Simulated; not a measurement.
# LaGe3Ir: elastic constants, part 4 of 4

Aim: for LaGe3Ir, relax the cell, tighten the relaxation for response calculations and get the elastic tensor.

DFT LDA, scalar-relativistic, plane waves, PAW. Earlier steps stand in the parts before.

### Step 5. Strained cells: the elastic tensor

input.yaml reads:

```yaml
crystal:
  lattice:
    - [-2.1934590904, 2.1934590904, 4.9740603211]
    - [2.1934590904, -2.1934590904, 4.9740603211]
    - [2.1934590904, 2.1934590904, -4.9740603211]
  atoms:
    - { symbol: La, position: [0.5796723549, 0.5796723549, 0.0] }
    - { symbol: Ge, position: [0.3430773866, 0.8430773866, 0.5] }
    - { symbol: Ge, position: [0.8430773866, 0.3430773866, 0.5] }
    - { symbol: Ge, position: [-0.0009187998, -0.0009187998, 0.0] }
    - { symbol: Ir, position: [0.2381291617, 0.2381291617, 0.0] }
basis:
  ecutwfc: 420
kpoints:
  mp_grid: { grid: [12, 12, 12] }
hamiltonian:
  xc: lda
scf:
  occupations: { method: fermi_dirac, width: 0.15 }
output:
  forces: true
  stress: true
  eigenvalues: true
elastic:
  mode: relaxed_ion
  amplitude: 0.005
  stencil: two_point
```

Command:

```console
> dft run input.yaml --threads 2 --pin off --max-ram 5120MiB --backend cpu --events-out ev --progress --plain --runs-dir out
```

Standard output:

```text
Warning: RAYON_NUM_THREADS=2 ignored (pool sized by the plan → 2); use --threads N
band count auto-derived: 45 (N_el = 70.0; filled up to band 35; 42 by the electrons, moments and atoms)
Engine: dft, x86_64-unknown-linux-gnu
Pseudopotentials: kind: paw
Pseudopotential: La, paw, valence charge 11, recommended cutoff 420 eV (normal), La.paw
Pseudopotential: Ge, paw, valence charge 14, recommended cutoff 420 eV (normal), Ge.paw
Pseudopotential: Ir, paw, valence charge 17, recommended cutoff 420 eV (normal), Ir.paw
Functional definition: SPW92
  exchange = slater_x
  correlation = pw_c
Crystal: 5 atoms, lattice volume = 95.726 Å³
Basis set: ecut = 420 eV, 1889 PW (Γ)
Bands: 45, of which v1, the nominal top of the filled ones, is band 35 counted from 1 (34 counted from 0)
Symmetry: 8 space group operations
Space group: I4mm (ITA 107), of the structure as read, at distance tolerance 4.6e-5 Å
k-points: 163 of 1728 (time reversal used)
Non-local potential: La, projectors of the file, l = 0: 3, l = 1: 2, l = 2: 2, l = 3: 3
Non-local potential: Ge, projectors of the file, l = 0: 2, l = 1: 2, l = 2: 3, l = 3: 1
Non-local potential: Ir, projectors of the file, l = 0: 3, l = 1: 2, l = 2: 2, l = 3: 1
PAW form: soft (Blöchl's): semilocal exchange-correlation on the pseudo side does not see the compensation charge
PAW frozen core: La, regenerated for the run's functional, and the local potential with it (the file was generated under x = pbe(κ = 0.804, μ = 0.2195149727645171), c = pbe(β = 0.06672455060314922))
PAW frozen core: Ge, regenerated for the run's functional, and the local potential with it (the file was generated under x = pbe(κ = 0.804, μ = 0.2195149727645171), c = pbe(β = 0.06672455060314922))
PAW frozen core: Ir, regenerated for the run's functional, and the local potential with it (the file was generated under x = pbe(κ = 0.804, μ = 0.2195149727645171), c = pbe(β = 0.06672455060314922))
PAW one-centre angular grid: La, 590 points (default); XC on 64 Gauss nodes
PAW one-centre angular grid: Ge, 590 points (default); XC on 64 Gauss nodes
PAW one-centre angular grid: Ir, 590 points (default); XC on 64 Gauss nodes
Initial density: superposition of atomic densities (neutral atoms: chi_scale 0, normalization atom), corrected by the library's trained network
Initial wavefunctions: pseudopotential atomic-orbital guess
Functional: x = slater, c = lda
SCF iter   1: F=—  HF=-30390.614381 eV  |F-HF|=—  |Δ(HF+E_count)|=         —  Δρ=6.29e-3  dr2=2.14e-2  ethr=1.77e-3  ⟨swp⟩=5.7  Hψ=24389  notcnv=0
preconditioner: auto → Kerker (q_TF=auto, 2.590 Å⁻¹)  [metal: Δε(μ)=0.022 eV  Ē_g=17.697 eV  σ=0.150 eV  W_gap=0.04  n_scr=32 (ndim 8)  ℏωp=29.4 eV  f_vac=0.000  D(μ)=1.59/eV (n_scr^D=10)]
SCF iter   2: F=—  HF=-30390.609445 eV  |F-HF|=—  |Δ(HF+E_count)|=   4.94e-3  Δρ=3.41e-3  dr2=7.88e-3  ethr=3.06e-5  ⟨swp⟩=2.0  Hψ=15885  notcnv=0
SCF iter   3: F=—  HF=-30390.607795 eV  |F-HF|=—  |Δ(HF+E_count)|=   1.65e-3  Δρ=1.14e-3  dr2=1.33e-3  ethr=1.13e-5  ⟨swp⟩=3.0  Hψ=13289  notcnv=0
SCF iter   4: F=—  HF=-30390.607348 eV  |F-HF|=—  |Δ(HF+E_count)|=   4.47e-4  Δρ=3.30e-4  dr2=1.22e-4  ethr=1.89e-6  ⟨swp⟩=2.0  Hψ=12237  notcnv=0
SCF iter   5: F=—  HF=-30390.607313 eV  |F-HF|=—  |Δ(HF+E_count)|=   3.45e-5  Δρ=1.07e-4  dr2=1.31e-5  ethr=1.74e-7  ⟨swp⟩=2.0  Hψ=12339  notcnv=0
SCF iter   6: F=—  HF=-30390.607316 eV  |F-HF|=—  |Δ(HF+E_count)|=   2.24e-6  Δρ=3.96e-5  dr2=2.05e-6  ethr=1.86e-8  ⟨swp⟩=2.0  Hψ=12353  notcnv=0
SCF iter   7: F=—  HF=-30390.607320 eV  |F-HF|=—  |Δ(HF+E_count)|=   3.87e-6  Δρ=1.42e-5  dr2=3.16e-7  ethr=2.93e-9  ⟨swp⟩=2.0  Hψ=12313  notcnv=0
SCF iter   8: F=—  HF=-30390.607320 eV  |F-HF|=—  |Δ(HF+E_count)|=   5.72e-8  Δρ=3.65e-6  dr2=1.88e-8  ethr=4.51e-10  ⟨swp⟩=2.0  Hψ=12332  notcnv=0
SCF iter   9: F=—  HF=-30390.607320 eV  |F-HF|=—  |Δ(HF+E_count)|=   5.69e-9  Δρ=1.20e-6  dr2=1.97e-9  ethr=2.69e-11  ⟨swp⟩=2.0  Hψ=12550  notcnv=0
SCF iter  10: F=—  HF=-30390.607320 eV  |F-HF|=—  |Δ(HF+E_count)|=  8.51e-10  Δρ=5.43e-7  dr2=3.32e-10  ethr=2.81e-12  ⟨swp⟩=2.0  Hψ=12394  notcnv=0
SCF iter  11: F=—  HF=-30390.607320 eV  |F-HF|=—  |Δ(HF+E_count)|=  2.40e-10  Δρ=1.90e-7  dr2=6.70e-11  ethr=4.74e-13 (applied; sched 1.00e-12)  ⟨swp⟩=2.0  Hψ=12274  notcnv=0
SCF iter  12: F=—  HF=-30390.607320 eV  |F-HF|=—  |Δ(HF+E_count)|=  2.18e-11  Δρ=4.16e-8  dr2=3.59e-12  ethr=9.57e-14 (applied; sched 1.00e-12)  ⟨swp⟩=2.0  Hψ=10920  notcnv=0
SCF iter  13: F=—  HF=-30390.607320 eV  |F-HF|=—  |Δ(HF+E_count)|=  7.28e-12  Δρ=1.17e-8  dr2=1.85e-13  ethr=5.13e-15 (applied; sched 1.00e-12)  ⟨swp⟩=2.0  Hψ=12602  notcnv=0
SCF iter  14: F=-30390.607320 eV  HF=-30390.607320 eV  |F-HF|=0.00e0  |Δ(HF+E_count)|=  7.28e-12  Δρ=4.15e-9  dr2=2.73e-14  ethr=1.00e-12  ⟨swp⟩=4.1  Hψ=24876  notcnv=0
SCF 1 converged in 14 iterations: F = -30390.607320 eV  dr2 = 2.73e-14
relax step   1: F+E_penalty+E_count = -30390.60731955 eV  Δ(F+E_penalty+E_count) = +0.000e0 eV  max|allowed force component| = 7.023e-5 eV/Å  Δτ_max = 0.0000 Å  (14 SCF iters, accepted)
[... from here on, the SCF cycles and remarks between the steps are left out ...]
relax step   2: F+E_penalty+E_count = -30390.60731955 eV  Δ(F+E_penalty+E_count) = -1.673e-10 eV  max|allowed force component| = 6.411e-5 eV/Å  Δτ_max = 0.0000 Å  (10 SCF iters, accepted)
relax step   3: F+E_penalty+E_count = -30390.60731955 eV  Δ(F+E_penalty+E_count) = -3.565e-10 eV  max|allowed force component| = 3.171e-6 eV/Å  Δτ_max = 0.0000 Å  (6 SCF iters, accepted)
relax step   1: F+E_penalty+E_count = -30390.60555082 eV  Δ(F+E_penalty+E_count) = +0.000e0 eV  max|allowed force component| = 5.561e-2 eV/Å  Δτ_max = 0.0000 Å  (15 SCF iters, accepted)
relax step   2: F+E_penalty+E_count = -30390.60575186 eV  Δ(F+E_penalty+E_count) = -2.010e-4 eV  max|allowed force component| = 1.111e-2 eV/Å  Δτ_max = 0.0040 Å  (11 SCF iters, accepted)
relax step   3: F+E_penalty+E_count = -30390.60576223 eV  Δ(F+E_penalty+E_count) = -1.037e-5 eV  max|allowed force component| = 3.317e-4 eV/Å  Δτ_max = 0.0012 Å  (9 SCF iters, accepted)
relax step   4: F+E_penalty+E_count = -30390.60576224 eV  Δ(F+E_penalty+E_count) = -8.011e-9 eV  max|allowed force component| = 1.889e-5 eV/Å  Δτ_max = 0.0000 Å  (6 SCF iters, accepted)
relax step   1: F+E_penalty+E_count = -30390.60560900 eV  Δ(F+E_penalty+E_count) = +0.000e0 eV  max|allowed force component| = 5.250e-2 eV/Å  Δτ_max = 0.0000 Å  (14 SCF iters, accepted)
relax step   2: F+E_penalty+E_count = -30390.60580045 eV  Δ(F+E_penalty+E_count) = -1.915e-4 eV  max|allowed force component| = 2.341e-3 eV/Å  Δτ_max = 0.0048 Å  (11 SCF iters, accepted)
relax step   3: F+E_penalty+E_count = -30390.60580089 eV  Δ(F+E_penalty+E_count) = -4.382e-7 eV  max|allowed force component| = 4.929e-6 eV/Å  Δτ_max = 0.0002 Å  (8 SCF iters, accepted)
relax step   1: F+E_penalty+E_count = -30390.60544553 eV  Δ(F+E_penalty+E_count) = +0.000e0 eV  max|allowed force component| = 1.021e-1 eV/Å  Δτ_max = 0.0000 Å  (14 SCF iters, accepted)
relax step   2: F+E_penalty+E_count = -30390.60587750 eV  Δ(F+E_penalty+E_count) = -4.320e-4 eV  max|allowed force component| = 2.161e-2 eV/Å  Δτ_max = 0.0056 Å  (12 SCF iters, accepted)
relax step   3: F+E_penalty+E_count = -30390.60589610 eV  Δ(F+E_penalty+E_count) = -1.860e-5 eV  max|allowed force component| = 2.447e-4 eV/Å  Δτ_max = 0.0015 Å  (11 SCF iters, accepted)
relax step   4: F+E_penalty+E_count = -30390.60589611 eV  Δ(F+E_penalty+E_count) = -7.793e-9 eV  max|allowed force component| = 1.203e-5 eV/Å  Δτ_max = 0.0000 Å  (7 SCF iters, accepted)
relax step   1: F+E_penalty+E_count = -30390.60548906 eV  Δ(F+E_penalty+E_count) = +0.000e0 eV  max|allowed force component| = 9.489e-2 eV/Å  Δτ_max = 0.0000 Å  (14 SCF iters, accepted)
relax step   2: F+E_penalty+E_count = -30390.60590672 eV  Δ(F+E_penalty+E_count) = -4.177e-4 eV  max|allowed force component| = 6.206e-3 eV/Å  Δτ_max = 0.0066 Å  (12 SCF iters, accepted)
relax step   3: F+E_penalty+E_count = -30390.60590871 eV  Δ(F+E_penalty+E_count) = -1.983e-6 eV  max|allowed force component| = 8.211e-5 eV/Å  Δτ_max = 0.0004 Å  (10 SCF iters, accepted)
relax step   4: F+E_penalty+E_count = -30390.60590871 eV  Δ(F+E_penalty+E_count) = -3.056e-10 eV  max|allowed force component| = 6.601e-6 eV/Å  Δτ_max = 0.0000 Å  (5 SCF iters, accepted)
relax step   1: F+E_penalty+E_count = -30390.60677231 eV  Δ(F+E_penalty+E_count) = +0.000e0 eV  max|allowed force component| = 6.567e-2 eV/Å  Δτ_max = 0.0000 Å  (13 SCF iters, accepted)
relax step   2: F+E_penalty+E_count = -30390.60693155 eV  Δ(F+E_penalty+E_count) = -1.592e-4 eV  max|allowed force component| = 1.841e-2 eV/Å  Δτ_max = 0.0034 Å  (10 SCF iters, accepted)
relax step   3: F+E_penalty+E_count = -30390.60694635 eV  Δ(F+E_penalty+E_count) = -1.480e-5 eV  max|allowed force component| = 8.130e-4 eV/Å  Δτ_max = 0.0015 Å  (9 SCF iters, accepted)
relax step   4: F+E_penalty+E_count = -30390.60694647 eV  Δ(F+E_penalty+E_count) = -1.202e-7 eV  max|allowed force component| = 5.009e-4 eV/Å  Δτ_max = 0.0001 Å  (7 SCF iters, accepted)
relax step   5: F+E_penalty+E_count = -30390.60694651 eV  Δ(F+E_penalty+E_count) = -3.812e-8 eV  max|allowed force component| = 8.764e-5 eV/Å  Δτ_max = 0.0001 Å  (7 SCF iters, accepted)
relax step   6: F+E_penalty+E_count = -30390.60694651 eV  Δ(F+E_penalty+E_count) = -6.185e-10 eV  max|allowed force component| = 1.582e-5 eV/Å  Δτ_max = 0.0000 Å  (5 SCF iters, accepted)
relax step   1: F+E_penalty+E_count = -30390.60677233 eV  Δ(F+E_penalty+E_count) = +0.000e0 eV  max|allowed force component| = 6.567e-2 eV/Å  Δτ_max = 0.0000 Å  (13 SCF iters, accepted)
relax step   2: F+E_penalty+E_count = -30390.60694601 eV  Δ(F+E_penalty+E_count) = -1.737e-4 eV  max|allowed force component| = 1.931e-3 eV/Å  Δτ_max = 0.0050 Å  (10 SCF iters, accepted)
relax step   3: F+E_penalty+E_count = -30390.60694646 eV  Δ(F+E_penalty+E_count) = -4.427e-7 eV  max|allowed force component| = 7.075e-4 eV/Å  Δτ_max = 0.0004 Å  (9 SCF iters, accepted)
relax step   4: F+E_penalty+E_count = -30390.60694652 eV  Δ(F+E_penalty+E_count) = -6.703e-8 eV  max|allowed force component| = 8.119e-6 eV/Å  Δτ_max = 0.0001 Å  (8 SCF iters, accepted)
relax step   1: F+E_penalty+E_count = -30390.60690355 eV  Δ(F+E_penalty+E_count) = +0.000e0 eV  max|allowed force component| = 2.307e-4 eV/Å  Δτ_max = 0.0000 Å  (13 SCF iters, accepted)
relax step   2: F+E_penalty+E_count = -30390.60690356 eV  Δ(F+E_penalty+E_count) = -3.703e-9 eV  max|allowed force component| = 5.761e-5 eV/Å  Δτ_max = 0.0000 Å  (7 SCF iters, accepted)
relax step   3: F+E_penalty+E_count = -30390.60690356 eV  Δ(F+E_penalty+E_count) = -1.528e-10 eV  max|allowed force component| = 1.177e-6 eV/Å  Δτ_max = 0.0000 Å  (5 SCF iters, accepted)
relax step   1: F+E_penalty+E_count = -30390.60690356 eV  Δ(F+E_penalty+E_count) = +0.000e0 eV  max|allowed force component| = 2.307e-4 eV/Å  Δτ_max = 0.0000 Å  (13 SCF iters, accepted)
relax step   2: F+E_penalty+E_count = -30390.60690357 eV  Δ(F+E_penalty+E_count) = -3.107e-9 eV  max|allowed force component| = 9.201e-5 eV/Å  Δτ_max = 0.0000 Å  (7 SCF iters, accepted)
relax step   3: F+E_penalty+E_count = -30390.60690357 eV  Δ(F+E_penalty+E_count) = -7.203e-10 eV  max|allowed force component| = 2.246e-5 eV/Å  Δτ_max = 0.0000 Å  (6 SCF iters, accepted)
iter 1 solved again at ethr=1.00e-12 eV; its pass at ethr=3.10e-3 eV (dr2=7.64e-14 eV) is discarded
SCF iter   1: F=—  HF=-30390.606904 eV  |F-HF|=—  |Δ(HF+E_count)|=         —  Δρ=8.89e-9  dr2=5.54e-14  ethr=1.00e-12  ⟨swp⟩=2.4  Hψ=52484  notcnv=0
SCF iter   2: F=-30390.606904 eV  HF=-30390.606904 eV  |F-HF|=3.64e-12  |Δ(HF+E_count)|=  3.64e-12  Δρ=5.55e-9  dr2=2.76e-14  ethr=1.00e-12  ⟨swp⟩=4.5  Hψ=42268  notcnv=0
SCF 43 converged in 2 iterations: F = -30390.606904 eV  dr2 = 2.76e-14
SCF converged after 10 iterations
Free energy (F): -30390.607320 eV
Harris-Foulkes:  -30390.607320 eV  (|F-HF|=7.28e-12)
Internal energy: -30390.488800 eV  (E = F + TS)
E sigma→0 (E₀):  -30390.548060 eV
Entropy (-TS):   -0.118520 eV (-23.704 meV/atom)
Fermi energy:    14.537015 eV
--- Per-component energies (eV) ---
  E_band       = -475.570096
  E_kinetic    = 1158.508602
  E_local      = -8862.185948  (includes V_loc(G=0)·N_el)
  E_nonlocal   = 1444.761143
  E_hartree    = 3843.942377
  E_xc         = -635.122139
  E_vxc        = -648.832620  (∫ρ·V_xc dr)
  E_paw        = -20021.424529  (= ΣΔE_a)
  E_vpaw       = -1255.706901  (= ΣTr[D̂ρ^β])
  E_aug_tail   = 0.000875  (compensation charges beyond the density's cutoff)
  E_ewald      = -7325.428477
  E_core_change = 6.459297  (= ΣΔE_core)
  E_smearing   = -0.118520  (= −TS)
  E_closure    = -0.000000  (closes the sum)
  Σ components = -30390.607320   (vs F -30390.607320, Δ=0.00e0)
--- Forces (eV/Å), atoms counted from 1 ---
  atom   1  La     0.00000000    -0.00000000     0.00000041
  atom   2  Ge     0.00000000    -0.00000000     0.00000060
  atom   3  Ge    -0.00000000     0.00000000     0.00000060
  atom   4  Ge    -0.00000000     0.00000000     0.00000098
  atom   5  Ir    -0.00000000     0.00000000    -0.00000340
  max |Σ_I F_I| component: 8.22e-7 eV/Å
--- Stress (GPa, compression-positive) ---
        0.002478       0.000000      -0.000000
        0.000000       0.002478      -0.000000
       -0.000000       0.000000      -0.000398
  P = ⅓ Tr σ = 0.0015 GPa (0.015 kbar)
--- Band table (eV; the first three rows and the last of 163) ---
  k-point 0: bands = ["-77.6550", "-34.5301", "-34.5301", "-34.5094", "-18.1239", "-10.2571", "-10.2462", "-10.2176", "-10.2176", "-10.2129", "-10.1332", "-10.1262", "-10.1129", "-10.1129", "-10.1098", "-10.0477", "-10.0197", "-10.0062", "-9.9863", "-9.9863", "-1.9835", "-1.7875", "-1.7875", "2.1037", "6.9044", "6.9395", "9.4413", "9.4413", "10.4392", "11.1974", "11.6452", "11.8204", "12.9960", "12.9960", "14.5055", "14.5055", "15.8460", "15.9350", "16.4604", "16.4879", "16.4879", "16.6489", "16.6906", "17.0929", "17.0929"]
[... 3 lines left out ...]
--- Elastic constants: 4 strain directions × 2 members + reference (group order 8) ---
  dense FFT box of the reference and of every strained cell: 40×40×40
  strains applied: 11, 33, 23, 12; error gains: componentwise 1.00 (the most a stress slope's error grows in a printed constant), spectral 1.41 (1 for all six strains in a standard setting)
  reference relaxed by the batch: 3 steps; max|allowed force component| 7.02e-5 eV/Å at the deck's positions, 3.17e-6 at the last accepted step, 3.24e-6 by the solve of record
  largest displacement 8.5e-6 Å; the constants are those of the deck's cell at these positions:
  atoms:
    - { symbol: La, position: [0.5796714964140878, 0.5796714964140878, 2.1402059696439587e-35] }
    - { symbol: Ge, position: [0.34307776570974174, 0.8430777657097417, 0.5] }
    - { symbol: Ge, position: [0.8430777657097417, 0.34307776570974174, 0.5] }
    - { symbol: Ge, position: [-0.000918647761417207, -0.000918647761417207, -5.719563261183117e-34] }
    - { symbol: Ir, position: [0.23812910992784592, 0.23812910992784592, 3.2116808813695553e-34] }
  C = ∂σ_k/∂η_j (tension-positive GPa; Voigt order 11 22 33 23 13 12):
       206.158     69.755     85.407     -0.000      0.000      0.000
        69.755    206.158     85.407     -0.000      0.000      0.000
        85.405     85.405    189.525     -0.000      0.000      0.000
         0.000      0.000      0.000     49.999      0.000      0.000
         0.000      0.000      0.000      0.000     49.999      0.000
         0.000      0.000      0.000      0.000      0.000     55.780
  reference stress σ⁰ (GPa):     -0.002     -0.002      0.000     -0.000      0.000     -0.000
  C* (energy form; C + prestress term) asymmetry max|C*_kj − C*_jk| = 8.910e-4 GPa — a small one proves nothing (zero by symmetry where the batch's group is 432, −43m or m−3m); a large one is finite-difference/SCF noise where every solve meets its electron count
  moduli (Voigt/Reuss/Hill, GPa): K = 120.33/120.33/120.33   G = 55.24/54.50/54.87   E = 142.89   ν = 0.302
  mechanically stable: yes (min eigenvalue of sym C = 50.00 GPa)
  the stresses are not corrected for the forces that the relaxations left standing (`elastic.f_tol`)
  strain η (Voigt 11):  stress-route row diagonal C_11 = 206.16 GPa, energy-path curvature d²(F+E_count+ΔE)/dδ²/Ω₀ = 206.27 GPa
         δ    σ_11 (GPa)             F (eV)   n_scf  n_hpsi   n_pw
    -5.000e-3      -1.0463      -30390.6057622       2   98685   1889   relax 4 steps, max|allowed force component| 1.89e-5 eV/Å
     5.000e-3       1.0153      -30390.6058009       2   98048   1912   relax 3 steps, max|allowed force component| 4.93e-6 eV/Å
  strain η (Voigt 33):  stress-route row diagonal C_33 = 189.53 GPa, energy-path curvature d²(F+E_count+ΔE)/dδ²/Ω₀ = 189.80 GPa
         δ    σ_33 (GPa)             F (eV)   n_scf  n_hpsi   n_pw
    -5.000e-3      -0.9564      -30390.6058961       2   57124   1897   relax 4 steps, max|allowed force component| 1.20e-5 eV/Å
     5.000e-3       0.9389      -30390.6059087       2   57573   1921   relax 4 steps, max|allowed force component| 6.60e-6 eV/Å
  strain η (Voigt 23):  stress-route row diagonal C_44 = 50.00 GPa, energy-path curvature d²(F+E_count+ΔE)/dδ²/Ω₀ = 50.16 GPa
         δ    σ_23 (GPa)             F (eV)   n_scf  n_hpsi   n_pw
    -5.000e-3      -0.2500      -30390.6069465       2  167521   1900   relax 6 steps, max|allowed force component| 1.58e-5 eV/Å
     5.000e-3       0.2500      -30390.6069465       2  167017   1900   relax 4 steps, max|allowed force component| 8.12e-6 eV/Å
  strain η (Voigt 12):  stress-route row diagonal C_66 = 55.78 GPa, energy-path curvature d²(F+E_count+ΔE)/dδ²/Ω₀ = 55.86 GPa
         δ    σ_12 (GPa)             F (eV)   n_scf  n_hpsi   n_pw
    -5.000e-3      -0.2789      -30390.6069036       2   99175   1901   relax 3 steps, max|allowed force component| 1.18e-6 eV/Å
     5.000e-3       0.2789      -30390.6069036       2   98219   1901   relax 3 steps, max|allowed force component| 2.25e-5 eV/Å
```

It took 77 min on 2 threads of Intel Xeon at 2.50GHz (Skylake/Cascade Lake), shared host; peak memory 1.8 GiB.

What follows for a polycrystal (Hill averages; density 9.524 g/cm³):

| quantity | value |
| --- | --- |
| bulk modulus B | 120.3 GPa |
| shear modulus G | 54.9 GPa |
| B/G | 2.19 |
| universal anisotropy index | 0.07 |
| sound speeds v_l, v_t | 4507, 2400 m/s |
| Debye temperature Θ | 298 K |

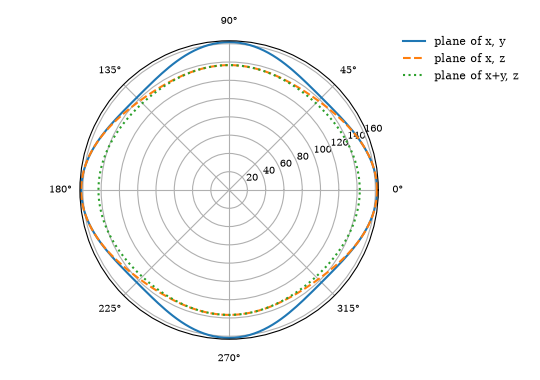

Young's modulus (GPa, as the radius) by direction in planes through the Cartesian axes; the angle runs from the first direction named to the second, and planes that repeat another are left out.

### Step 6. Summary of results

What follows sums up all 4 parts. Changes of volume or cell count from the first structure of part 1.

| quantity | value |
| --- | --- |
| relaxed cell (conventional) | a = 4.387 Å, b = 4.387 Å, c = 9.948 Å, α = 90.00°, β = 90.00°, γ = 90.00° |
| space group (0.01 Å) | I4mm (No. 107) |
| volume | 19.15 Å³/atom |
| C11, C12, C44 (relaxed-ion) | 206, 70, 50 GPa |
| C33, C13, C66 (relaxed-ion) | 190, 85, 56 GPa |
| B, G, E (Hill) (relaxed-ion) | 120, 55, 143 GPa |
| Poisson ratio (relaxed-ion) | 0.30 |
| Debye temperature | 298 K |

**Reading.** The relaxed volume is 4.2 % smaller than at the start. It is stable against strain: the least eigenvalue of C is 50 GPa. B/G = 2.19 lies over 1.75, which by Pugh's rule of thumb suggests ductile behaviour; Young's modulus ranges from about 134 to 162 GPa with direction. A measured Debye temperature of LaGe3Ir is 250 K (powder; “Understanding the magnetism in noncentrosymmetric CeIrGe3: Muon spin relaxation and neutron scattering studies”, 2018, arxiv:1802.00388); the calculated 298 K misses it by +19.4 %. 2 values of this kind are on record (250 to 303 K); this one was drawn at random, those with a stated uncertainty first. The runs treat Ir, La without spin-orbit coupling.
